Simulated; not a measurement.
# V_O (+2) in a 24-atom cell of CaO (Fm-3m)

Aim: the structure, spin and electronic states of V_O in CaO (Fm-3m) with charge +2. The model is a cell of 24 host atoms with 1 O taken out.

Method: plane-wave PAW DFT, r2SCAN; relaxation and single points of a defect supercell at fixed charge in a uniform background.

## 1. Starting point

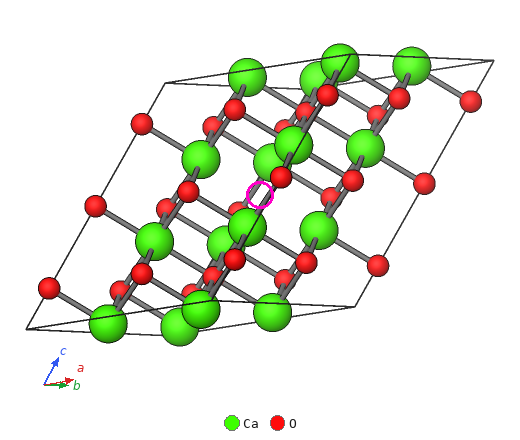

The cell as given, from a free direction (calcium green, oxygen red). A ring marks the centre wherever it is empty. Some periodic images of atoms are drawn too.

The cell holds 23 atoms: 12 Ca and 11 O. Its edges and angles: a = 6.782 Å, b = 6.782 Å, c = 10.173 Å, α = 60.0°, β = 60.0°, γ = 60.0°. It derives from CaO (space group Fm-3m). Nearest the centre at fractional (0.750, 0.250, 0.500): Ca5 at 2.40 Å, Ca20 at 2.40 Å, Ca22 at 2.40 Å, Ca9 at 2.40 Å, Ca16 at 2.40 Å, Ca3 at 2.40 Å, O10 at 3.39 Å, O14 at 3.39 Å. The cell carries charge +2.

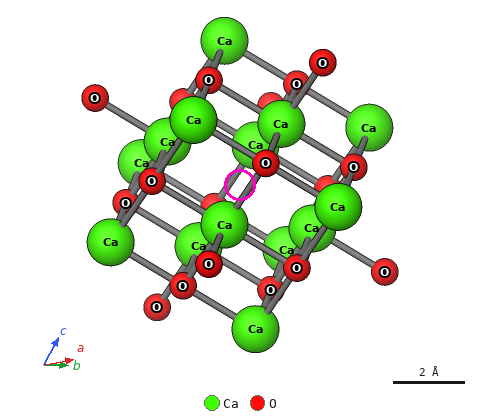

The atoms within 5 Å of the centre. A ring marks the centre wherever it is empty.

The host's dielectric constants go in as inputs: 3.85 for the electrons alone, 16.67 with the ions, computed on the host (DFPT, PBEsol, on the r2SCAN cell), and a cell off the functional's own equilibrium shifts the ionic part.

The cell's shortest repeat is 6.8 Å.

## 2. Relaxing the atoms, r2SCAN

Random displacements of about 0.05 Å break the site symmetry at the start, so that the relaxation can reach a distorted minimum if there is one. Forces are taken at one point at (¼, ¼, ¼). The cell holds 2 electrons fewer than the neutral one, with a uniform background that keeps it neutral on the whole.

qp2.relax/input.yaml

```yaml
crystal:
  lattice:
    - [0.0, 4.79538477, 4.79538477]
    - [4.79538477, 0.0, 4.79538477]
    - [7.19307716, 7.19307716, 0.0]
  atoms:
    - { symbol: Ca, position: [0.0, 0.0, 0.0] }
    - { symbol: O, position: [0.25, 0.25, 0.16666667] }
    - { symbol: Ca, position: [0.0, 0.0, 0.33333333] }
    - { symbol: O, position: [0.25, 0.25, 0.5] }
    - { symbol: Ca, position: [0.0, 0.0, 0.66666667] }
    - { symbol: O, position: [0.25, 0.25, 0.83333333] }
    - { symbol: Ca, position: [0.0, 0.5, 0.0] }
    - { symbol: O, position: [0.25, 0.75, 0.16666667] }
    - { symbol: Ca, position: [0.0, 0.5, 0.33333333] }
    - { symbol: O, position: [0.25, 0.75, 0.5] }
    - { symbol: Ca, position: [0.0, 0.5, 0.66666667] }
    - { symbol: O, position: [0.25, 0.75, 0.83333333] }
    - { symbol: Ca, position: [0.5, 0.0, 0.0] }
    - { symbol: O, position: [0.75, 0.25, 0.16666667] }
    - { symbol: Ca, position: [0.5, 0.0, 0.33333333] }
    - { symbol: Ca, position: [0.5, 0.0, 0.66666667] }
    - { symbol: O, position: [0.75, 0.25, 0.83333333] }
    - { symbol: Ca, position: [0.5, 0.5, 0.0] }
    - { symbol: O, position: [0.75, 0.75, 0.16666667] }
    - { symbol: Ca, position: [0.5, 0.5, 0.33333333] }
    - { symbol: O, position: [0.75, 0.75, 0.5] }
    - { symbol: Ca, position: [0.5, 0.5, 0.66666667] }
    - { symbol: O, position: [0.75, 0.75, 0.83333333] }
  host:
    repeats: [2, 2, 3]
    atoms:
      - { symbol: Ca, position: [0.0, 0.0, 0.0] }
      - { symbol: O, position: [0.5, 0.5, 0.5] }
total_charge: 2
basis:
  ecutwfc: 500
  xc_grid: 2
hamiltonian:
  xc: r2scan
  pseudopotentials: { kind: paw, paw: { folder: soft_1 } }
kpoints:
  mp_grid: { grid: [1, 1, 1], shift: [0.25, 0.25, 0.25] }
scf:
  occupations: { method: fixed }
  max_iter: 100
output:
  forces: true
  charged_corrections:
    epsilon: 3.85
    static_epsilon: 16.67
    defect_position: [0.75, 0.25, 0.5]
relax:
  f_tol: 0.02
  max_steps: 80
  random_displacement: { amplitude: 0.05, seed: 9029 }
checkpoint:
  write: "../qp2.relax.run"
  compress: false
  write_wavefunctions: true
  write_every: 100000
```

Launch:

```console
dft run input.yaml --threads 4 --pin off --max-ram 7536MiB --backend cpu --events-out ev --progress --plain --runs-dir out
```

Numbers of over 12 decimals in the logs are rounded to 6 here.

Log:

```text
[... repeated set-up lines and file paths are left out, and long positions are rounded to six places ...]
Engine: dft, aarch64-unknown-linux-gnu
Pseudopotentials: kind: paw
Pseudopotential: Ca, paw, valence charge 10, recommended cutoff 500 eV (meta_gga), soft_1/Ca.paw
Pseudopotential: O, paw, valence charge 6, recommended cutoff 500 eV (meta_gga), soft_1/O.paw
Functional definition: r2SCAN
  parameter k0 = 0.174
  parameter k1 = 0.065
  parameter a1 = 4.9479
  exchange = r2scan_x(k0 = k0, k1 = k1, a1 = a1)
  correlation = r2scan_c
Crystal: 23 atoms, lattice volume = 330.820 Å³
Basis set: ecut = 500 eV, 8407 PW (Γ), exchange–correlation on 100×100×150 points (8 copies of the dense FFT grid, shifted against one another)
Bands: 115, of which v1, the nominal top of the filled ones, is band 92 counted from 1 (91 counted from 0)
Symmetry: 1 space group operations
k-points: 1
Non-local potential: Ca, projectors of the file, l = 0: 3, l = 1: 2, l = 2: 2
Non-local potential: O, projectors of the file, l = 0: 2, l = 1: 2, l = 2: 1
PAW form: soft (Blöchl's): semilocal exchange-correlation on the pseudo side does not see the compensation charge
PAW frozen core: Ca, regenerated for the run's functional (the file was generated under x = pbe(κ = 0.804, μ = 0.219515), c = pbe(β = 0.066725))
PAW frozen core: O, regenerated for the run's functional (the file was generated under x = pbe(κ = 0.804, μ = 0.219515), c = pbe(β = 0.066725))
PAW one-centre angular grid: Ca, 302 points (default); XC on 160 Gauss nodes
PAW one-centre angular grid: O, 302 points (default); XC on 160 Gauss nodes
Initial density: superposition of atomic densities (chi_scale 0.1, normalization cell, long waves kept (reshape's long-wave potential 0.39 eV rms))
Initial wavefunctions: pseudopotential atomic-orbital guess
Functional: x = r2scan, c = r2scan; τ floored in thin density (d = 2e-4 eV/Å³)
SCF iter   1: F=—  HF=-28177.574283 eV  |F-HF|=—  |Δ(HF+E_count)|=         —  Δρ=8.55e-2  dr2=2.36e1  dr2_τ=5.70e-1  ethr=3.10e-3  ⟨swp⟩=5.0  Hψ=363  notcnv=0  defer=21
preconditioner: auto → Resta (q_TF=auto, 2.474 Å⁻¹)  ε∞=3.0  [insulator: Δε(μ)=1.129 eV  Ē_g=18.073 eV  n_scr=84 (ndim 8)  ℏωp=25.8 eV  f_vac=0.000  ε∞_Penn≈3.0]
SCF iter   2: F=—  HF=-28173.992655 eV  |F-HF|=—  |Δ(HF+E_count)|=    3.58e0  Δρ=3.99e-2  dr2=7.13e0  dr2_τ=6.66e-1  ethr=3.10e-3  ⟨swp⟩=3.0  Hψ=227  notcnv=0  defer=21
SCF iter   3: F=—  HF=-28173.311345 eV  |F-HF|=—  |Δ(HF+E_count)|=   6.81e-1  Δρ=2.03e-2  dr2=1.43e0  dr2_τ=1.42e-1  ethr=3.10e-3  ⟨swp⟩=2.0  Hψ=170  notcnv=0  defer=18
SCF iter   4: F=—  HF=-28173.668783 eV  |F-HF|=—  |Δ(HF+E_count)|=   3.57e-1  Δρ=6.91e-3  dr2=1.32e-1  dr2_τ=1.31e-2  ethr=7.79e-4  ⟨swp⟩=4.0  Hψ=199  notcnv=0  defer=21
SCF iter   5: F=—  HF=-28173.702915 eV  |F-HF|=—  |Δ(HF+E_count)|=   3.41e-2  Δρ=5.10e-3  dr2=8.11e-2  dr2_τ=9.38e-3  ethr=7.18e-5  ⟨swp⟩=3.0  Hψ=145  notcnv=0  defer=21
SCF iter   6: F=—  HF=-28173.689953 eV  |F-HF|=—  |Δ(HF+E_count)|=   1.30e-2  Δρ=8.37e-4  dr2=2.22e-3  dr2_τ=2.23e-4  ethr=4.41e-5  ⟨swp⟩=2.0  Hψ=165  notcnv=0  defer=21
SCF iter   7: F=—  HF=-28173.691504 eV  |F-HF|=—  |Δ(HF+E_count)|=   1.55e-3  Δρ=6.29e-4  dr2=1.19e-3  dr2_τ=1.19e-4  ethr=1.21e-6  ⟨swp⟩=3.0  Hψ=193  notcnv=0  defer=21
SCF iter   8: F=—  HF=-28173.691418 eV  |F-HF|=—  |Δ(HF+E_count)|=   8.53e-5  Δρ=1.76e-4  dr2=1.09e-4  dr2_τ=9.94e-6  ethr=6.49e-7  ⟨swp⟩=2.0  Hψ=144  notcnv=0  defer=21
SCF iter   9: F=—  HF=-28173.691435 eV  |F-HF|=—  |Δ(HF+E_count)|=   1.65e-5  Δρ=5.55e-5  dr2=1.31e-5  dr2_τ=8.33e-7  ethr=5.93e-8  ⟨swp⟩=2.0  Hψ=180  notcnv=0  defer=21
SCF iter  10: F=—  HF=-28173.691441 eV  |F-HF|=—  |Δ(HF+E_count)|=   5.87e-6  Δρ=6.13e-5  dr2=1.11e-5  dr2_τ=1.08e-6  ethr=5.43e-9  ⟨swp⟩=4.0  Hψ=336  notcnv=0
SCF iter  11: F=-28173.691439 eV  HF=-28173.691440 eV  |F-HF|=2.91e-7  |Δ(HF+E_count)|=   1.32e-6  Δρ=1.88e-5  dr2=9.77e-7  dr2_τ=1.27e-7  ethr=5.43e-9  ⟨swp⟩=4.0  Hψ=275  notcnv=0
SCF 1 converged in 11 iterations: F = -28173.691439 eV  dr2 = 9.77e-7
  greatest PAW one-centre occupation: 0.995 electrons in one spin orbital (limit 2), on the Ca atom at site 10 (counted from 0), in its partial waves of l = 0
relax step   1: F+E_penalty+E_count = -28173.69143925 eV  Δ(F+E_penalty+E_count) = +0.000e0 eV  max|allowed force component| = 2.747e0 eV/Å  Δτ_max = 0.0000 Å  (11 SCF iters, dr2 threshold 1.00e-5 eV, accepted)
[... the SCF cycles and remarks between the steps are left out from here to the last step ...]
relax step   2: F+E_penalty+E_count = -28175.31958767 eV  Δ(F+E_penalty+E_count) = -1.628e0 eV  max|allowed force component| = 5.152e-1 eV/Å  Δτ_max = 0.1949 Å  (7 SCF iters, dr2 threshold 1.00e-4 eV, accepted)
relax step   3: F+E_penalty+E_count = -28175.43824267 eV  Δ(F+E_penalty+E_count) = -1.187e-1 eV  max|allowed force component| = 4.314e-2 eV/Å  Δτ_max = 0.0683 Å  (6 SCF iters, dr2 threshold 1.66e-5 eV, accepted)
relax step   4: F+E_penalty+E_count = -28175.43934505 eV  Δ(F+E_penalty+E_count) = -1.102e-3 eV  max|allowed force component| = 2.833e-2 eV/Å  Δτ_max = 0.0101 Å  (6 SCF iters, accepted)
SCF iter   1: F=—  HF=-28175.438208 eV  |F-HF|=—  |Δ(HF+E_count)|=         —  Δρ=4.15e-4  dr2=5.16e-4  dr2_τ=5.45e-3  ethr=1.95e-6  ⟨swp⟩=5.0  Hψ=277  notcnv=0  defer=21
SCF iter   2: F=—  HF=-28175.439560 eV  |F-HF|=—  |Δ(HF+E_count)|=   1.35e-3  Δρ=1.94e-4  dr2=1.10e-4  dr2_τ=1.18e-5  ethr=2.80e-7  ⟨swp⟩=2.0  Hψ=217  notcnv=0  defer=21
SCF iter   3: F=—  HF=-28175.439547 eV  |F-HF|=—  |Δ(HF+E_count)|=   1.31e-5  Δρ=7.18e-5  dr2=1.18e-5  dr2_τ=2.19e-6  ethr=5.98e-8  ⟨swp⟩=2.0  Hψ=176  notcnv=0  defer=21
SCF iter   4: F=—  HF=-28175.439613 eV  |F-HF|=—  |Δ(HF+E_count)|=   6.67e-5  Δρ=2.88e-5  dr2=1.83e-6  dr2_τ=3.34e-7  ethr=6.43e-9  ⟨swp⟩=2.0  Hψ=142  notcnv=0  defer=17
SCF iter   5: F=—  HF=-28175.439614 eV  |F-HF|=—  |Δ(HF+E_count)|=   1.03e-6  Δρ=6.23e-6  dr2=1.65e-7  dr2_τ=2.12e-8  ethr=9.93e-10  ⟨swp⟩=2.0  Hψ=190  notcnv=0  defer=17
SCF iter   6: F=-28175.439615 eV  HF=-28175.439615 eV  |F-HF|=3.02e-9  |Δ(HF+E_count)|=   1.83e-8  Δρ=2.31e-6  dr2=1.45e-8  dr2_τ=1.28e-9  ethr=5.43e-11  ⟨swp⟩=4.0  Hψ=305  notcnv=0
SCF 5 converged in 6 iterations: F = -28175.439615 eV  dr2 = 1.45e-8
relax step   5: F+E_penalty+E_count = -28175.43961450 eV  Δ(F+E_penalty+E_count) = -2.695e-4 eV  max|allowed force component| = 5.035e-3 eV/Å  Δτ_max = 0.0049 Å  (6 SCF iters, accepted)
NSCF: frozen V_eff on 1 k-points
the band table was solved once a step of the walk had ended and its energy, with any forces and stress, was formed, with the checks that follow a solve (630 applications of the Hamiltonian). They found nothing against the state; [...]
iter 1 solved again at ethr=7.88e-12 eV; its pass at ethr=3.10e-3 eV (dr2=1.45e-8 eV) is discarded
SCF iter   1: F=—  HF=-28175.439615 eV  |F-HF|=—  |Δ(HF+E_count)|=         —  Δρ=2.31e-6  dr2=1.45e-8  dr2_τ=1.28e-9  ethr=7.88e-12  ⟨swp⟩=1.0  Hψ=322  notcnv=0
SCF iter   2: F=-28175.439615 eV  HF=-28175.439615 eV  |F-HF|=2.78e-9  |Δ(HF+E_count)|=   4.04e-9  Δρ=1.21e-6  dr2=4.32e-9  dr2_τ=4.71e-10  ethr=7.88e-12  ⟨swp⟩=3.0  Hψ=254  notcnv=0
SCF 6 converged in 2 iterations: F = -28175.439615 eV  dr2 = 4.32e-9
NSCF: frozen V_eff on 1 k-points
the band table was solved once a step of the walk had ended and its energy, with any forces and stress, was formed, with the checks that follow a solve (461 applications of the Hamiltonian). They found nothing against the state; [...]
SCF converged after 2 iterations
Free energy (F): -28175.439615 eV
Harris-Foulkes:  -28175.439615 eV  (|F-HF|=2.78e-9)
Internal energy: -28175.439615 eV  (E = F + TS)
E sigma→0 (E₀):  -28175.439615 eV
Fermi energy:    7.331104 eV
--- Per-component energies (eV) ---
  E_band       = -1380.140025
  E_kinetic    = 4928.196631
  E_local      = -11079.780044  (includes V_loc(G=0)·N_el)
  E_nonlocal   = 1639.927191
  E_hartree    = 3774.747480
  E_xc         = -2313.876988
  E_vxc        = -3294.218272  (∫ρ·V_xc dr)
  E_paw        = -12262.284265  (= ΣΔE_a)
  E_vpaw       = -1326.449605  (= ΣTr[D̂ρ^β])
  E_aug_tail   = 0.002915  (compensation charges beyond the density's cutoff)
  E_vtau       = 202.686948  (kinetic-family band-sum trace: ∫τ·v_τ [+ j·A + Jᵃ·Aᵃ] dr)
  E_ewald      = -12859.373196
  E_core_change = -2.999339  (= ΣΔE_core)
  E_smearing   = -0.000000  (= −TS)
  E_closure    = -0.000000  (closes the sum)
  E_deformation_potential = 38.041980  (in the stress; not in F)
  Σ components = -28175.439615   (vs F -28175.439615, Δ=0.00e0)
--- Forces (eV/Å), atoms counted from 1 ---
  atom   1  Ca    -0.00226366     0.00157707     0.00064457
  atom   2  O     -0.00126871     0.00104769    -0.00131736
  atom   3  Ca    -0.00413614    -0.00360587     0.00147849
  atom   4  O     -0.00014995     0.00035029     0.00044945
  atom   5  Ca     0.00400154     0.00526322    -0.00141683
  atom   6  O      0.00177770    -0.00104345     0.00156709
  atom   7  Ca    -0.00016553     0.00033228    -0.00032119
  atom   8  O      0.00028237     0.00042420     0.00037769
  atom   9  Ca     0.00070036    -0.00000532     0.00030111
  atom  10  O      0.00019507     0.00057671    -0.00023208
  atom  11  Ca     0.00179466     0.00164127    -0.00004169
  atom  12  O      0.00085090    -0.00048385    -0.00073775
  atom  13  Ca     0.00048159    -0.00038977     0.00042172
  atom  14  O     -0.00157025    -0.00154653     0.00126673
  atom  15  Ca    -0.00048559     0.00036654    -0.00028141
  atom  16  Ca    -0.00036434    -0.00034392     0.00069355
  atom  17  O      0.00163904     0.00238779    -0.00073403
  atom  18  Ca     0.00148901    -0.00177606    -0.00001328
  atom  19  O      0.00125704    -0.00059127    -0.00169489
  atom  20  Ca    -0.00329042    -0.00374919     0.00091551
  atom  21  O     -0.00033053     0.00011297     0.00035427
  atom  22  Ca     0.00530822     0.00384481    -0.00091061
  atom  23  O     -0.00131557     0.00096080     0.00295751
  max |Σ_I F_I| component: 5.35e-3 eV/Å
--- Charged-cell corrections in eV (Makov–Payne, q = +2.000 e, ε = 16.670) ---
  F (periodic)     = -28175.439615  (uncorrected; the corrections below are reported, never added to it)
  E_corr1          = +0.696225  (monopole, q²α_M/2εL)
  F Makov-Payne    = -28174.743389  (F + E_corr1; no measured alignment; for a localised charge, not one spread in a band: unchecked)
  no potential alignment in this run, which stands beside a crystal: run the host's input off dft write-host-input, and read the two finished runs by dft place-levels (neither reads a slab, a wire or a sheet, whose cell leaves a vacuum)
--- Band table (eV) ---
  k-point 0: bands = ["-31.8365", "-31.8187", "-31.7724", "-31.7704", [... 107 left out ...] "15.2891", "15.5108", "15.6105", "15.6482"]
--- Relaxed structure (5 steps of the walk, 5 accepted, 0 SCFs on fresh bases) ---
  F+E_penalty+E_count = -28175.43961450 eV   max|allowed force component| = 5.035e-3 eV/Å
  atoms:
    - { symbol: Ca, position: [-0.006029, 0.005335, 0.000952] }
    - { symbol: O, position: [0.241199, 0.249897, 0.173362] }
    - { symbol: Ca, position: [0.017815, -0.015507, 0.320919] }
    - { symbol: O, position: [0.249736, 0.249540, 0.500972] }
    - { symbol: Ca, position: [0.014811, -0.018533, 0.680988] }
    - { symbol: O, position: [0.258347, 0.249164, 0.828563] }
    - { symbol: Ca, position: [-0.004203, 0.495568, 0.006433] }
    - { symbol: O, position: [0.250629, 0.750409, 0.164075] }
    - { symbol: Ca, position: [0.015098, 0.514866, 0.321599] }
    - { symbol: O, position: [0.249756, 0.749545, 0.500950] }
    - { symbol: Ca, position: [0.001279, 0.501030, 0.665546] }
    - { symbol: O, position: [0.248919, 0.748656, 0.837815] }
    - { symbol: Ca, position: [0.503764, 0.003517, -0.004528] }
    - { symbol: O, position: [0.750031, 0.249808, 0.174052] }
    - { symbol: Ca, position: [0.498234, -0.001961, 0.336385] }
    - { symbol: Ca, position: [0.484433, -0.015817, 0.680326] }
    - { symbol: O, position: [0.749490, 0.249269, 0.827843] }
    - { symbol: Ca, position: [0.505559, 0.493760, 0.000943] }
    - { symbol: O, position: [0.750120, 0.741006, 0.173338] }
    - { symbol: Ca, position: [0.484728, 0.517607, 0.320905] }
    - { symbol: O, position: [0.749752, 0.749534, 0.500977] }
    - { symbol: Ca, position: [0.481711, 0.514566, 0.680983] }
    - { symbol: O, position: [0.749398, 0.758059, 0.828601] }
```

Elapsed: 20 s, on 4 threads of Arm Neoverse V1, shared host; peak memory 0.63 GiB.

The steps of the relaxation:

| step | energy less that of the first step (eV) | largest force component (eV/Å) |
| --- | --- | --- |
| 1 | 0.0000 | 2.7471 |
| 2 | -1.6281 | 0.5152 |
| 3 | -1.7468 | 0.0431 |
| 4 | -1.7479 | 0.0283 |
| 5 | -1.7482 | 0.0050 |

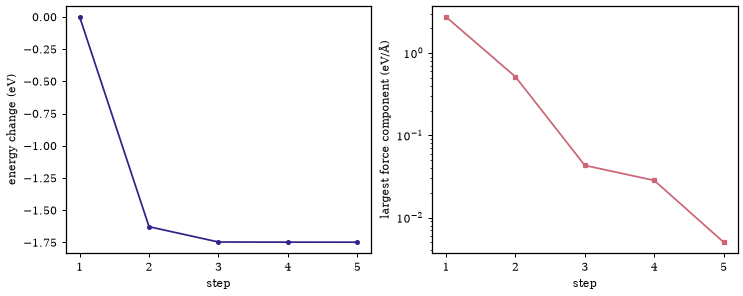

Energy and largest force along the relaxation.

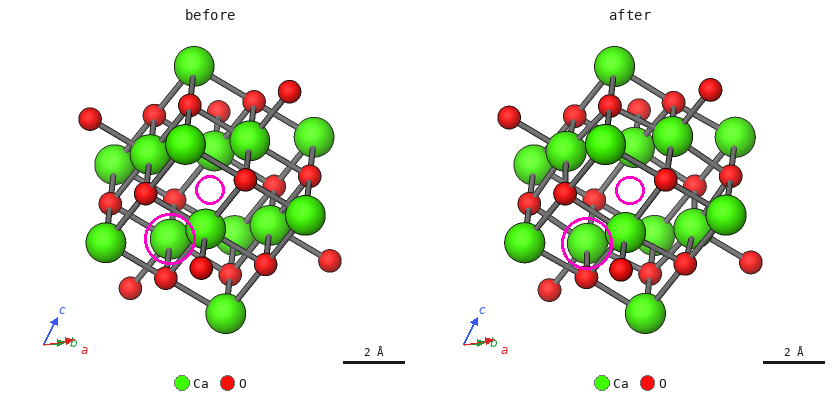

Before and after: the atoms that start within 5 Å of the centre. Ca20, which moves most, is ringed if it is among them. A ring with no atom in it marks the empty centre.

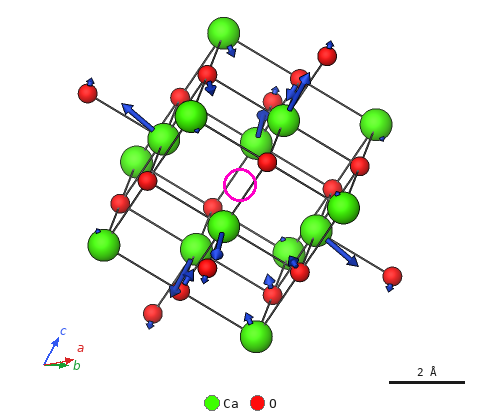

Displacements in the relaxation from the typed sites near the centre, exaggerated, the mean shift taken out; the longest in the cell stands for 0.17 Å. A ring marks the centre wherever it is empty.

The atoms that moved most (Å, from the sites as typed, ahead of the random displacement, the mean shift of all atoms taken out):

| atom | dx | dy | dz | length |
| --- | --- | --- | --- | --- |
| Ca20 | -0.010 | -0.168 | 0.015 | 0.169 |
| Ca3 | -0.168 | -0.010 | 0.014 | 0.169 |
| Ca5 | 0.009 | 0.168 | -0.014 | 0.169 |
| Ca22 | 0.168 | 0.010 | -0.014 | 0.169 |
| Ca16 | 0.018 | 0.018 | -0.147 | 0.149 |
| Ca9 | -0.018 | -0.018 | 0.147 | 0.149 |
| O17 | -0.048 | -0.048 | -0.003 | 0.067 |
| O14 | 0.048 | 0.048 | 0.003 | 0.067 |

The relaxed structure:

```xyz
23
Lattice="0.0000 4.7954 4.7954 4.7954 0.0000 4.7954 7.1931 7.1931 0.0000" Properties=species:S:1:pos:R:3 pbc="T T T"
Ca    0.0324   -0.0221   -0.0033
O     2.4454    2.4036    2.3550
Ca    2.2340    2.3938    0.0111
O     4.8002    4.8011    2.3942
Ca    4.8095    4.9694   -0.0178
O     7.1548    7.1988    2.4337
Ca    2.4227    0.0261    2.3563
O     4.7787    2.3821    4.8004
Ca    4.7823    2.3857    2.5414
O     7.1977    4.8010    4.7920
Ca    7.1900    4.7935    2.4088
O     9.6166    7.2201    4.7838
Ca   -0.0157    2.3832    2.4326
O     2.4499    4.8487    4.7946
Ca    2.4102    4.8089    2.3798
Ca    4.8178    7.2167    2.2472
O     7.1501    9.5488    4.7894
Ca    2.3746    2.4311    4.7921
O     4.8002    4.8439    7.1505
Ca    4.7904    4.6327    4.8066
O     7.1979    7.1989    7.1897
Ca    7.3659    7.2084    4.7775
O     9.5954    9.5538    7.2288
```

The largest force component ends at 0.0050 eV/Å, within the tolerance of 0.02 eV/Å. The energy fell by 1.75 eV, counted from the randomly displaced start.

The atoms nearest to the centre after the run:

| atom | distance (Å) |
| --- | --- |
| Ca9 | 2.541 |
| Ca16 | 2.548 |
| Ca20 | 2.560 |
| Ca3 | 2.561 |
| Ca22 | 2.571 |
| Ca5 | 2.572 |
| O14 | 3.316 |
| O19 | 3.326 |
| O2 | 3.327 |
| O17 | 3.331 |
| O6 | 3.338 |
| O23 | 3.339 |

(Continued in part 2 of 2.)

[Logs are printed without paths, hosts, clocks, repeated set-up lines and the standing remarks that a program may print on its own settings, such as how far it seeks lower states.]

[Hosts, paths, dates, database ids (printed as entryN), source tags and the programs' standing remarks are cut or masked in the printed files.]

[A defect's name tells the site on which it was built; relaxed atoms can leave that site.]

[For some hosts the program warned that the k-mesh of the response run may be too coarse for force constants and the static dielectric constant; such warnings are not shown here.]
